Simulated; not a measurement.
# ZrPbO3: a test of stability by relaxation, part 2 of 3

The task, for ZrPbO3: break the symmetry and see whether a relaxation comes back.

DFT PBEsol, scalar-relativistic, plane waves, PAW. The steps go on from the part before.

### 5 Relaxing from there

The input, input.yaml:

```yaml
crystal:
  lattice:
    - [4.5256882704, -0.0686216403, -0.1912930218]
    - [-0.0686216403, 4.3796459321, 0.0194544799]
    - [-0.1912930218, 0.0194544799, 3.4200399417]
  atoms:
    - { symbol: Zr, position: [-0.0776397345, -0.0101441037, 0.0072411507] }
    - { symbol: Pb, position: [0.494497165, 0.3281506166, 0.6320775955] }
    - { symbol: O, position: [0.5798864723, 0.0817820856, 0.0284462265] }
    - { symbol: O, position: [-0.0826899935, 0.1442446675, 0.4779258273] }
    - { symbol: O, position: [0.0859460906, 0.455966734, -0.1456908] }
basis:
  ecutwfc: 420
kpoints:
  mp_grid: { grid: [6, 6, 6] }
hamiltonian:
  xc: pbesol
scf:
  occupations: { method: gaussian, width: 0.05 }
output:
  forces: true
  stress: true
  eigenvalues: true
relax:
  adjacent_minimum: "off"
  f_tol: 0.01
  max_steps: 80
  cell: { stress_tol: 0.1 }
```

Command:

```bash
$ dft run input.yaml --threads 1 --pin off --max-ram 2560MiB --backend cpu --events-out ev --progress --plain --runs-dir out
```

What it wrote:

```text
Warning: RAYON_NUM_THREADS=1 ignored (pool sized by the plan → 1); use --threads N
Engine: dft, aarch64-unknown-linux-gnu
Pseudopotentials: kind: paw
Pseudopotential: Zr, paw, valence charge 12, recommended cutoff 420 eV (normal), Zr.paw
Pseudopotential: Pb, paw, valence charge 14, recommended cutoff 420 eV (normal), Pb.paw
Pseudopotential: O, paw, valence charge 6, recommended cutoff 420 eV (normal), O.paw
Functional definition: PBEsol
  exchange = pbesol_x
  correlation = pbesol_c
Crystal: 5 atoms, lattice volume = 67.611 Å³
Basis set: ecut = 420 eV, 1333 PW (Γ), exchange–correlation on 64×60×48 points (8 copies of the dense FFT grid, shifted against one another)
Bands: 27, of which v1, the nominal top of the filled ones, is band 22 counted from 1 (21 counted from 0)
Symmetry: 1 space group operations
Space group: P1 (ITA 1), of the structure as read, at distance tolerance 4.1e-5 Å
k-points: 112 of 216 (time reversal used)
Non-local potential: Zr, projectors of the file, l = 0: 3, l = 1: 2, l = 2: 2, l = 3: 2
Non-local potential: Pb, projectors of the file, l = 0: 2, l = 1: 2, l = 2: 2, l = 3: 2
Non-local potential: O, projectors of the file, l = 0: 2, l = 1: 2, l = 2: 1
PAW form: soft (Blöchl's): semilocal exchange-correlation on the pseudo side does not see the compensation charge
PAW frozen core: Zr, regenerated for the run's functional, and the local potential with it (the file was generated under x = pbe(κ = 0.804, μ = 0.2195149727645171), c = pbe(β = 0.06672455060314922))
PAW frozen core: Pb, regenerated for the run's functional, and the local potential with it (the file was generated under x = pbe(κ = 0.804, μ = 0.2195149727645171), c = pbe(β = 0.06672455060314922))
PAW frozen core: O, regenerated for the run's functional, and the local potential with it (the file was generated under x = pbe(κ = 0.804, μ = 0.2195149727645171), c = pbe(β = 0.06672455060314922))
PAW one-centre angular grid: Zr, 590 points (default); XC on 64 Gauss nodes
PAW one-centre angular grid: Pb, 590 points (default); XC on 64 Gauss nodes
PAW one-centre angular grid: O, 110 points (default); XC on 64 Gauss nodes
Initial density: superposition of atomic densities (neutral atoms: chi_scale 0, normalization atom), corrected by the library's trained network
Initial wavefunctions: pseudopotential atomic-orbital guess
Functional: x = pbesol(κ = 0.804, μ = 0.12345679012345678), c = pbesol(β = 0.046)
SCF iter   1: F=—  HF=-17559.738788 eV  |F-HF|=—  |Δ(HF+E_count)|=         —  Δρ=1.95e-2  dr2=2.18e-1  ethr=1.77e-3  ⟨swp⟩=7.2  Hψ=15579  notcnv=0
preconditioner: auto → Resta (q_TF=auto, 2.540 Å⁻¹)  ε∞=4.1  [insulator: Δε(μ)=0.750 eV  Ē_g=16.615 eV  σ=0.050 eV  W_gap=1.00  n_scr=18 (ndim 8)  ℏωp=29.3 eV  f_vac=0.043  D(μ)=0.00/eV (n_scr^D=0)  ε∞_Penn≈4.1]
SCF iter   2: F=—  HF=-17559.687575 eV  |F-HF|=—  |Δ(HF+E_count)|=   5.12e-2  Δρ=7.21e-3  dr2=2.56e-2  ethr=4.95e-4  ⟨swp⟩=3.0  Hψ=5943  notcnv=0  defer=112
SCF iter   3: F=—  HF=-17559.683782 eV  |F-HF|=—  |Δ(HF+E_count)|=   3.79e-3  Δρ=3.67e-3  dr2=7.24e-3  ethr=5.82e-5  ⟨swp⟩=3.0  Hψ=5568  notcnv=0  defer=112
SCF iter   4: F=—  HF=-17559.683354 eV  |F-HF|=—  |Δ(HF+E_count)|=   4.29e-4  Δρ=1.68e-3  dr2=1.94e-3  ethr=1.64e-5  ⟨swp⟩=2.5  Hψ=5444  notcnv=0  defer=112
SCF iter   5: F=—  HF=-17559.683157 eV  |F-HF|=—  |Δ(HF+E_count)|=   1.97e-4  Δρ=6.13e-4  dr2=2.67e-4  ethr=4.40e-6  ⟨swp⟩=2.6  Hψ=4019  notcnv=0  defer=112
SCF iter   6: F=—  HF=-17559.683214 eV  |F-HF|=—  |Δ(HF+E_count)|=   5.70e-5  Δρ=2.43e-4  dr2=4.11e-5  ethr=6.06e-7  ⟨swp⟩=2.7  Hψ=4601  notcnv=0  defer=112
SCF iter   7: F=—  HF=-17559.683306 eV  |F-HF|=—  |Δ(HF+E_count)|=   9.19e-5  Δρ=1.03e-4  dr2=6.50e-6  ethr=9.33e-8  ⟨swp⟩=2.7  Hψ=5249  notcnv=0  defer=112
SCF iter   8: F=—  HF=-17559.683307 eV  |F-HF|=—  |Δ(HF+E_count)|=   5.37e-7  Δρ=2.22e-5  dr2=3.55e-7  ethr=1.48e-8  ⟨swp⟩=2.6  Hψ=4543  notcnv=0  defer=112
SCF iter   9: F=-17559.683307 eV  HF=-17559.683307 eV  |F-HF|=9.69e-9  |Δ(HF+E_count)|=   1.77e-7  Δρ=5.66e-6  dr2=1.96e-8  ethr=2.27e-10  ⟨swp⟩=12.2  Hψ=16516  notcnv=0
SCF 1 converged in 9 iterations: F = -17559.683307 eV  dr2 = 1.96e-8
relax step   1: F+E_penalty+E_count = -17559.68330673 eV  Δ(F+E_penalty+E_count) = +0.000e0 eV  max|allowed force component| = 1.683e1 eV/Å  Δτ_max = 0.0000 Å  P = +78.019 GPa  Ω = 67.611 Å³  (9 SCF iters, dr2 threshold 1.00e-7 eV, accepted)
Crystal: 5 atoms, lattice volume = 72.364 Å³
Basis set: ecut = 420 eV, 1407 PW (Γ), exchange–correlation on 64×60×48 points (8 copies of the dense FFT grid, shifted against one another)
Initial density: handed on by an earlier stage of this run
Initial wavefunctions: those handed on with the density
iter 1 solved again at ethr=2.04e-3 eV; its pass at ethr=3.10e-3 eV (dr2=8.96e-1 eV) is discarded
SCF iter   1: F=—  HF=-17567.027035 eV  |F-HF|=—  |Δ(HF+E_count)|=         —  Δρ=4.09e-2  dr2=9.01e-1  ethr=2.04e-3  ⟨swp⟩=1.0  Hψ=21463  notcnv=0
preconditioner: auto → Resta (q_TF=auto, 2.511 Å⁻¹)  ε∞=4.2  [insulator: Δε(μ)=1.352 eV  Ē_g=15.867 eV  σ=0.050 eV  W_gap=1.00  n_scr=18 (ndim 8)  ℏωp=28.3 eV  f_vac=0.018  D(μ)=0.00/eV (n_scr^D=0)  ε∞_Penn≈4.2]
SCF iter   2: F=—  HF=-17566.823710 eV  |F-HF|=—  |Δ(HF+E_count)|=   2.03e-1  Δρ=1.50e-2  dr2=1.53e-1  ethr=2.04e-3  ⟨swp⟩=2.1  Hψ=5612  notcnv=0
SCF iter   3: F=—  HF=-17566.791740 eV  |F-HF|=—  |Δ(HF+E_count)|=   3.20e-2  Δρ=8.26e-3  dr2=3.70e-2  ethr=3.47e-4  ⟨swp⟩=2.6  Hψ=5308  notcnv=0  defer=112
SCF iter   4: F=—  HF=-17566.785446 eV  |F-HF|=—  |Δ(HF+E_count)|=   6.29e-3  Δρ=2.83e-3  dr2=6.15e-3  ethr=8.40e-5  ⟨swp⟩=2.2  Hψ=4994  notcnv=0  defer=112
SCF iter   5: F=—  HF=-17566.784885 eV  |F-HF|=—  |Δ(HF+E_count)|=   5.61e-4  Δρ=1.33e-3  dr2=1.11e-3  ethr=1.40e-5  ⟨swp⟩=2.1  Hψ=4137  notcnv=0  defer=112
SCF iter   6: F=—  HF=-17566.784890 eV  |F-HF|=—  |Δ(HF+E_count)|=   4.81e-6  Δρ=3.36e-4  dr2=1.01e-4  ethr=2.51e-6  ⟨swp⟩=2.4  Hψ=4304  notcnv=0  defer=112
SCF iter   7: F=—  HF=-17566.784951 eV  |F-HF|=—  |Δ(HF+E_count)|=   6.13e-5  Δρ=1.52e-4  dr2=1.52e-5  ethr=2.29e-7  ⟨swp⟩=2.0  Hψ=4125  notcnv=0  defer=112
SCF iter   8: F=—  HF=-17566.784951 eV  |F-HF|=—  |Δ(HF+E_count)|=   8.11e-8  Δρ=6.84e-5  dr2=2.97e-6  ethr=3.45e-8  ⟨swp⟩=2.0  Hψ=4803  notcnv=0  defer=112
SCF iter   9: F=-17566.784951 eV  HF=-17566.784951 eV  |F-HF|=5.99e-8  |Δ(HF+E_count)|=   1.08e-7  Δρ=1.21e-5  dr2=1.39e-7  ethr=1.14e-9  ⟨swp⟩=10.1  Hψ=16439  notcnv=0
SCF 2 converged in 9 iterations: F = -17566.784951 eV  dr2 = 1.39e-7
relax step   2: F+E_penalty+E_count = -17566.78495109 eV  Δ(F+E_penalty+E_count) = -7.102e0 eV  max|allowed force component| = 5.699e0 eV/Å  Δτ_max = 0.1933 Å  P = +23.646 GPa  Ω = 72.364 Å³  energy of the carried Pulay correction = -1.680e-2 eV  (9 SCF iters, dr2 threshold 5.00e-7 eV, accepted)
Crystal: 5 atoms, lattice volume = 72.621 Å³
Basis set: ecut = 420 eV, 1427 PW (Γ), exchange–correlation on 64×60×48 points (8 copies of the dense FFT grid, shifted against one another)
iter 1 solved again at ethr=4.75e-4 eV; its pass at ethr=3.10e-3 eV (dr2=2.09e-1 eV) is discarded
SCF iter   1: F=—  HF=-17569.352848 eV  |F-HF|=—  |Δ(HF+E_count)|=         —  Δρ=2.13e-2  dr2=2.10e-1  ethr=4.75e-4  ⟨swp⟩=1.5  Hψ=21489  notcnv=0
preconditioner: auto → Resta (q_TF=auto, 2.510 Å⁻¹)  ε∞=4.2  [insulator: Δε(μ)=2.135 eV  Ē_g=15.862 eV  σ=0.050 eV  W_gap=1.00  n_scr=18 (ndim 8)  ℏωp=28.2 eV  f_vac=0.005  D(μ)=0.00/eV (n_scr^D=0)  ε∞_Penn≈4.2]
SCF iter   2: F=—  HF=-17569.314507 eV  |F-HF|=—  |Δ(HF+E_count)|=   3.83e-2  Δρ=1.03e-2  dr2=5.23e-2  ethr=4.75e-4  ⟨swp⟩=2.9  Hψ=4961  notcnv=0
SCF iter   3: F=—  HF=-17569.303905 eV  |F-HF|=—  |Δ(HF+E_count)|=   1.06e-2  Δρ=1.61e-3  dr2=1.89e-3  ethr=1.19e-4  ⟨swp⟩=2.0  Hψ=4673  notcnv=0
SCF iter   4: F=—  HF=-17569.303853 eV  |F-HF|=—  |Δ(HF+E_count)|=   5.24e-5  Δρ=3.96e-4  dr2=1.10e-4  ethr=4.30e-6  ⟨swp⟩=2.4  Hψ=4821  notcnv=0
SCF iter   5: F=—  HF=-17569.303886 eV  |F-HF|=—  |Δ(HF+E_count)|=   3.26e-5  Δρ=9.68e-5  dr2=7.51e-6  ethr=2.49e-7  ⟨swp⟩=2.3  Hψ=4466  notcnv=0
SCF iter   6: F=—  HF=-17569.303888 eV  |F-HF|=—  |Δ(HF+E_count)|=   1.95e-6  Δρ=3.13e-5  dr2=6.92e-7  ethr=1.71e-8  ⟨swp⟩=2.0  Hψ=4627  notcnv=0
SCF iter   7: F=-17569.303888 eV  HF=-17569.303888 eV  |F-HF|=3.32e-8  |Δ(HF+E_count)|=   1.06e-7  Δρ=1.16e-5  dr2=8.62e-8  ethr=1.14e-9  ⟨swp⟩=7.0  Hψ=14288  notcnv=0
SCF 3 converged in 7 iterations: F = -17569.303888 eV  dr2 = 8.62e-8
relax step   3: F+E_penalty+E_count = -17569.30388767 eV  Δ(F+E_penalty+E_count) = -2.519e0 eV  max|allowed force component| = 2.513e0 eV/Å  Δτ_max = 0.1948 Å  P = +8.947 GPa  Ω = 72.621 Å³  energy of the carried Pulay correction = -1.767e-2 eV  (7 SCF iters, dr2 threshold 5.00e-7 eV, accepted)
[... from here on, the SCF cycles and remarks between the steps are left out ...]
relax step   4: F+E_penalty+E_count = -17570.41959093 eV  Δ(F+E_penalty+E_count) = -1.116e0 eV  max|allowed force component| = 9.335e-1 eV/Å  Δτ_max = 0.1886 Å  P = +5.594 GPa  Ω = 71.263 Å³  energy of the carried Pulay correction = -1.301e-2 eV  (7 SCF iters, dr2 threshold 5.00e-7 eV, accepted)
relax step   5: F+E_penalty+E_count = -17570.75319931 eV  Δ(F+E_penalty+E_count) = -3.336e-1 eV  max|allowed force component| = 3.162e-1 eV/Å  Δτ_max = 0.1444 Å  P = +0.440 GPa  Ω = 71.712 Å³  energy of the carried Pulay correction = -1.456e-2 eV  (6 SCF iters, dr2 threshold 5.00e-7 eV, accepted)
relax step   6: F+E_penalty+E_count = -17570.82385786 eV  Δ(F+E_penalty+E_count) = -7.066e-2 eV  max|allowed force component| = 1.162e-1 eV/Å  Δτ_max = 0.2000 Å  P = -0.451 GPa  Ω = 71.488 Å³  energy of the carried Pulay correction = -1.379e-2 eV  (6 SCF iters, dr2 threshold 5.00e-7 eV, accepted)
relax step   7: F+E_penalty+E_count = -17570.83225687 eV  Δ(F+E_penalty+E_count) = -8.399e-3 eV  max|allowed force component| = 6.784e-2 eV/Å  Δτ_max = 0.1041 Å  P = +0.213 GPa  Ω = 71.220 Å³  energy of the carried Pulay correction = -1.286e-2 eV  (6 SCF iters, dr2 threshold 5.00e-7 eV, accepted)
relax step   8: F+E_penalty+E_count = -17570.83326877 eV  Δ(F+E_penalty+E_count) = -1.012e-3 eV  max|allowed force component| = 9.505e-3 eV/Å  Δτ_max = 0.0183 Å  P = +0.085 GPa  Ω = 71.334 Å³  energy of the carried Pulay correction = -1.325e-2 eV  (6 SCF iters, dr2 threshold 5.00e-7 eV, accepted)
relax step   9: F+E_penalty+E_count = -17570.83314633 eV  Δ(F+E_penalty+E_count) = +1.224e-4 eV  max|allowed force component| = 1.469e-3 eV/Å  Δτ_max = 0.0025 Å  P = -0.007 GPa  Ω = 71.377 Å³  energy of the carried Pulay correction = -1.340e-2 eV  (6 SCF iters, dr2 threshold 2.85e-8 eV, accepted)
relax step  10: F+E_penalty+E_count = -17571.00857632 eV  Δ(F+E_penalty+E_count) = -1.754e-1 eV  max|allowed force component| = 3.875e-2 eV/Å  Δτ_max = 0.0000 Å  P = +2.491 GPa  Ω = 71.377 Å³  stress off target by 6.56e0 GPa  SCF on the basis re-selected at this cell (its energy is not comparable with the rows above)  (7 SCF iters)
relax step  11: F+E_penalty+E_count = -17571.05708134 eV  Δ(F+E_penalty+E_count) = -4.851e-2 eV  max|allowed force component| = 1.700e-2 eV/Å  Δτ_max = 0.0560 Å  P = +0.316 GPa  Ω = 72.380 Å³  energy of the carried Pulay correction = -3.801e-3 eV  (7 SCF iters, dr2 threshold 5.00e-7 eV, accepted)
relax step  12: F+E_penalty+E_count = -17571.05714820 eV  Δ(F+E_penalty+E_count) = -6.687e-5 eV  max|allowed force component| = 1.943e-3 eV/Å  Δτ_max = 0.0111 Å  P = -0.018 GPa  Ω = 72.560 Å³  energy of the carried Pulay correction = -4.514e-3 eV  (6 SCF iters, dr2 threshold 5.00e-7 eV, accepted)
relax step  13: F+E_penalty+E_count = -17571.06483754 eV  Δ(F+E_penalty+E_count) = -7.689e-3 eV  max|allowed force component| = 1.983e-3 eV/Å  Δτ_max = 0.0000 Å  P = +0.044 GPa  Ω = 72.560 Å³  stress off target by 3.46e-1 GPa  SCF on the basis re-selected at this cell (its energy is not comparable with the rows above)  (7 SCF iters)
relax step  14: F+E_penalty+E_count = -17571.06510182 eV  Δ(F+E_penalty+E_count) = -2.643e-4 eV  max|allowed force component| = 6.130e-4 eV/Å  Δτ_max = 0.0064 Å  P = +0.001 GPa  Ω = 72.582 Å³  energy of the carried Pulay correction = -6.891e-5 eV  (5 SCF iters, dr2 threshold 3.00e-7 eV, accepted)
iter 1 solved again at ethr=1.57e-8 eV; its pass at ethr=3.10e-3 eV (dr2=6.89e-6 eV) is discarded
SCF iter   1: F=—  HF=-17571.065262 eV  |F-HF|=—  |Δ(HF+E_count)|=         —  Δρ=3.27e-5  dr2=1.22e-7  ethr=1.57e-8  ⟨swp⟩=3.7  Hψ=24239  notcnv=0
preconditioner: auto → Resta (q_TF=auto, 2.510 Å⁻¹)  ε∞=4.2  [insulator: Δε(μ)=3.007 eV  Ē_g=15.844 eV  σ=0.050 eV  W_gap=1.00  n_scr=18 (ndim 8)  ℏωp=28.2 eV  f_vac=0.002  D(μ)=0.00/eV (n_scr^D=0)  ε∞_Penn≈4.2]
SCF iter   2: F=—  HF=-17571.065188 eV  |F-HF|=—  |Δ(HF+E_count)|=   7.36e-5  Δρ=1.67e-5  dr2=4.05e-8  ethr=2.77e-10  ⟨swp⟩=2.0  Hψ=5488  notcnv=0
SCF iter   3: F=—  HF=-17571.065188 eV  |F-HF|=—  |Δ(HF+E_count)|=   4.87e-7  Δρ=6.44e-6  dr2=1.32e-8  ethr=9.20e-11  ⟨swp⟩=2.0  Hψ=3985  notcnv=0
SCF iter   4: F=—  HF=-17571.065188 eV  |F-HF|=—  |Δ(HF+E_count)|=   6.09e-8  Δρ=1.52e-6  dr2=9.99e-10  ethr=3.01e-11  ⟨swp⟩=2.0  Hψ=4279  notcnv=0
SCF iter   5: F=-17571.065188 eV  HF=-17571.065188 eV  |F-HF|=1.93e-10  |Δ(HF+E_count)|=   2.61e-9  Δρ=5.04e-7  dr2=1.47e-10  ethr=1.00e-12  ⟨swp⟩=4.0  Hψ=13384  notcnv=0
SCF 15 converged in 5 iterations: F = -17571.065188 eV  dr2 = 1.47e-10
relax step  15: F+E_penalty+E_count = -17571.06518849 eV  Δ(F+E_penalty+E_count) = -8.667e-5 eV  max|allowed force component| = 5.675e-4 eV/Å  Δτ_max = 0.0000 Å  P = +0.002 GPa  Ω = 72.582 Å³  stress off target by 4.56e-2 GPa  SCF on the basis re-selected at this cell (its energy is not comparable with the rows above)  (5 SCF iters)
basis re-selected at this cell: Δ(F+E_penalty+E_count) = -8.667e-5 eV, ΔP = +0.001 GPa vs the last step (what re-selecting the basis moved, of the pressure what is left beyond the Pulay correction that the steps carried, after the strain that the cell walked since its last selection, with what the two solves' SCF thresholds leave and, on support functions, any second-order correction that the steps lacked; it is no measure of the basis error at this ecutwfc). This SCF's stress stands 4.56e-2 GPa from its target on what of the cell is left free (relax.cell.stress_tol is 1.00e-1 GPa) and its largest allowed force component is 5.68e-4 eV/Å (relax.f_tol is 1.00e-2 eV/Å): within both
SCF converged after 5 iterations
Free energy (F): -17571.065188 eV
Harris-Foulkes:  -17571.065188 eV  (|F-HF|=1.93e-10)
Internal energy: -17571.065188 eV  (E = F + TS)
E sigma→0 (E₀):  -17571.065188 eV
Fermi energy:    10.787436 eV
--- Per-component energies (eV) ---
  E_band       = -137.117007
  E_kinetic    = 1146.805168
  E_local      = -2643.538240  (includes V_loc(G=0)·N_el)
  E_nonlocal   = 574.521401
  E_hartree    = 954.578196
  E_xc         = -600.589935
  E_vxc        = -606.640479  (∫ρ·V_xc dr)
  E_paw        = -13608.649955  (= ΣΔE_a)
  E_vpaw       = -517.428630  (= ΣTr[D̂ρ^β])
  E_aug_tail   = 0.007411  (compensation charges beyond the density's cutoff)
  E_ewald      = -3394.532935
  E_core_change = 0.333701  (= ΣΔE_core)
  E_smearing   = -0.000000  (= −TS)
  E_closure    = 0.000000  (closes the sum)
  Σ components = -17571.065188   (vs F -17571.065188, Δ=0.00e0)
--- Forces (eV/Å), atoms counted from 1 ---
  atom   1  Zr     0.00036068    -0.00003231     0.00048284
  atom   2  Pb     0.00024284     0.00028598     0.00056733
  atom   3  O      0.00011615    -0.00019784    -0.00014570
  atom   4  O     -0.00045509    -0.00024848    -0.00052045
  atom   5  O     -0.00026466     0.00018998    -0.00038491
  max |Σ_I F_I| component: 2.67e-6 eV/Å
--- Stress (GPa, compression-positive) ---
       -0.023818      -0.006529       0.000223
       -0.006529      -0.014493      -0.007366
        0.000223      -0.007366       0.044664
  P = ⅓ Tr σ = 0.0021 GPa (0.021 kbar)
--- Band table (eV; the first three rows and the last of 112) ---
  k-point 0: bands = ["-37.8559", "-16.0797", "-16.0795", "-16.0602", "-7.7993", "-7.2045", "-7.1971", "-5.8951", "-5.8949", "-5.8252", "-5.6107", "-5.6097", "3.3766", "6.5446", "6.5955", "6.5977", "7.8930", "7.8963", "8.0455", "8.2209", "8.4653", "8.4734", "13.0977", "13.1095", "13.5659", "15.2450", "15.2585"]
  k-point 1: bands = ["-37.8550", "-16.1419", "-16.0782", "-16.0615", "-7.6921", "-7.1971", "-7.0752", "-5.8998", "-5.8892", "-5.8220", "-5.6050", "-5.5929", "3.1147", "6.4367", "6.5845", "6.6072", "7.7709", "7.8283", "8.0098", "8.0536", "8.3755", "8.5202", "13.1481", "13.5282", "13.6344", "14.5407", "15.4162"]
  k-point 2: bands = ["-37.8534", "-16.2663", "-16.0752", "-16.0586", "-7.5481", "-7.1973", "-6.7475", "-5.9065", "-5.8758", "-5.8112", "-5.5965", "-5.5416", "2.6889", "5.8192", "6.4695", "6.5231", "7.5502", "7.5578", "7.8601", "8.1394", "8.5576", "8.7651", "13.0538", "13.3160", "14.1675", "14.2869", "15.8052"]
  k-point 111: bands = ["-37.8461", "-16.3096", "-16.3080", "-16.2951", "-6.6808", "-6.6778", "-6.6114", "-5.8263", "-5.8259", "-5.5462", "-5.2211", "-5.2196", "2.6033", "4.7375", "4.7435", "5.4275", "5.4608", "5.4682", "6.2776", "8.9182", "8.9198", "9.1507", "15.3503", "15.3855", "15.3875", "15.9365", "15.9398"]
--- Relaxed structure (12 steps of the walk, 12 accepted, 3 SCFs on fresh bases) ---
  F+E_penalty+E_count = -17571.06518849 eV   max|allowed force component| = 5.675e-4 eV/Å   (the final SCF, on the basis selected at the relaxed cell)
  cell:  # Å, volume = 72.5815 Å³
    - [4.172804881908856, 0.023010608682083454, -0.024199167757707918]
    - [0.02118328269860345, 4.172255129057664, -0.023005949017045158]
    - [-0.018627749590837628, -0.019169116845247327, 4.169284049226754]
  atoms:
    - { symbol: Zr, position: [-0.01050649976831786, -0.010447046491411028, 0.010153577795859748] }
    - { symbol: Pb, position: [0.43792951233330457, 0.43804695416095557, 0.5614491306043442] }
    - { symbol: O, position: [0.5067187300273481, 0.032820085640971504, -0.032506292014205816] }
    - { symbol: O, position: [0.032954453274027844, 0.03288498920769747, 0.4934074693135938] }
    - { symbol: O, position: [0.03290380403363736, 0.5066950174817861, -0.03250388569959198] }
```

Run time: 5.5 min. Hardware: 1 thread of Arm Neoverse V2, shared host; peak memory 0.46 GiB.

Step by step:

```csv
step,energy from step 1 (eV/cell),largest force component (eV/Å),pressure (GPa),volume (Å³)
1,0.0000,16.8264,78.02,67.61
2,-7.1016,5.6992,23.65,72.36
3,-9.6206,2.5125,8.95,72.62
4,-10.7363,0.9335,5.59,71.26
5,-11.0699,0.3162,0.44,71.71
6,-11.1406,0.1162,-0.45,71.49
7,-11.1489,0.0678,0.21,71.22
8,-11.1500,0.0095,0.08,71.33
9,-11.1498,0.0015,-0.01,71.38
10,-11.3253,0.0387,2.49,71.38
11,-11.3738,0.0170,0.32,72.38
12,-11.3738,0.0019,-0.02,72.56
13,-11.3815,0.0020,0.04,72.56
14,-11.3818,0.0006,0.00,72.58
15,-11.3819,0.0006,0.00,72.58
```

Step 1 is the start. Steps 10, 13, 15 each repeat the geometry before them on a plane-wave basis chosen anew, so the energy can jump there without any move.

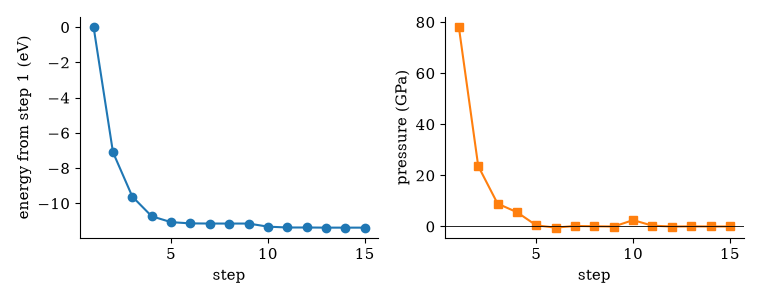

Energy and pressure along the relaxation.

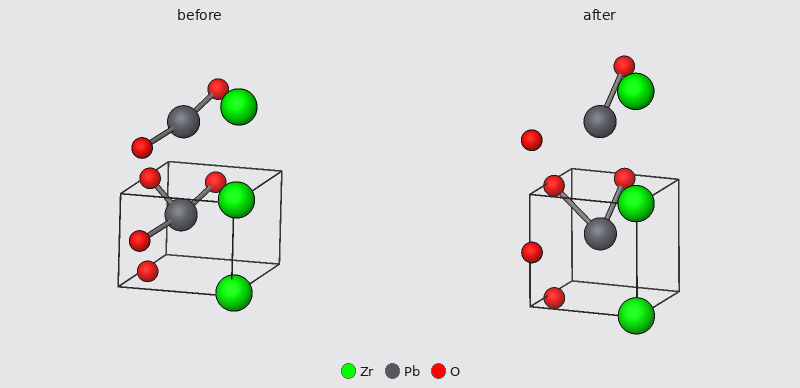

The structure before (left) and after (right) the relaxation, drawn at the same scale.

|  | before | after | change |
| --- | --- | --- | --- |
| a (Å) | 4.530 | 4.173 | -7.9 % |
| b (Å) | 4.380 | 4.172 | -4.7 % |
| c (Å) | 3.425 | 4.169 | +21.7 % |
| α (°) | 89.37 | 90.58 | +1.4 % |
| β (°) | 95.63 | 90.59 | -5.3 % |
| γ (°) | 91.78 | 89.39 | -2.6 % |
| volume (Å³/atom) | 13.52 | 14.52 | +7.4 % |
| shortest distance (Å) | 1.624 | 2.027 | +24.8 % |
| space group (0.01 Å) | P1 | R3m | changed |

### 6 The disturbance

All atoms moved at random, sigma 0.1 Å a component, cell strained at random, sigma 0.03. Displacements in the unstrained cell, with the mean shift removed:

| atom | ux (Å) | uy (Å) | uz (Å) |
| --- | --- | --- | --- |
| Zr1 | -0.201 | 0.016 | 0.063 |
| Pb2 | 0.013 | 0.087 | -0.013 |
| O3 | 0.063 | 0.152 | -0.010 |
| O4 | 0.094 | -0.162 | -0.054 |
| O5 | 0.031 | -0.093 | 0.015 |

Strain (xx, yy, zz, yz, xz, xy; engineering shear): (0.0074, 0.0483, -0.0421, -0.0438, 0.0992, 0.0387).

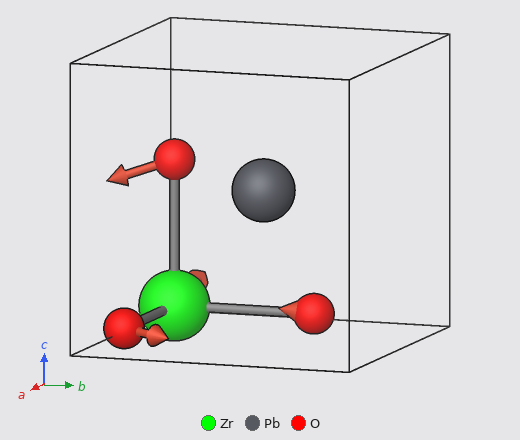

The displacements as arrows, enlarged. Each atom of the cell is drawn once.

(Continued in part 3 of 3.)
